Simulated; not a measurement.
# Vibrational spectrum of crystalline SnAs

SnAs, cubic, space group Fm3̄m (No. 225); a = 5.713 Å. The plot shows phonons computed with PBEsol from force constants that density-functional perturbation theory gave on 4 × 4 × 4 wavevectors (a plane-wave cutoff of 420 eV and 16 × 16 × 16 k-points), at the computed lattice constants.

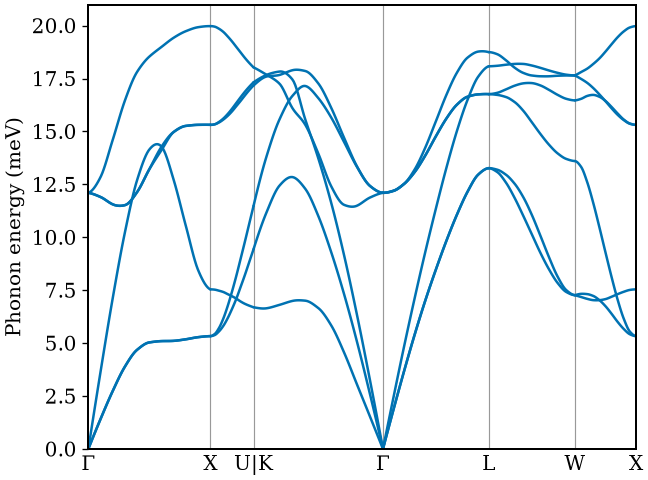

Six branches are drawn, three for each of the two atoms of the primitive cell. Along Γ–X, for example, the two lowest branches coincide: they are the transverse acoustic pair, which reaches 5.3 meV at X. The zero-point energy comes to 20.3 meV per atom.

```
point                 frequencies (meV)
    Γ               0.0 (3×), 12.1 (3×)
    X    5.3 (2×), 7.5, 15.3 (2×), 20.0
 U, K  6.7, 9.4, 11.5, 17.2, 17.3, 18.0
    L  13.3 (2×), 16.8 (2×), 18.1, 18.7
    W   7.3 (2×), 13.6, 16.5, 17.6 (2×)
```

Cost of the run (DFPT phonons, PBEsol, SnAs, 2 atoms, k-mesh 16×16×16, cutoff 420 eV, q-mesh 4×4×4): 19 min of wall time on 4 threads of Arm Neoverse V2, shared host.
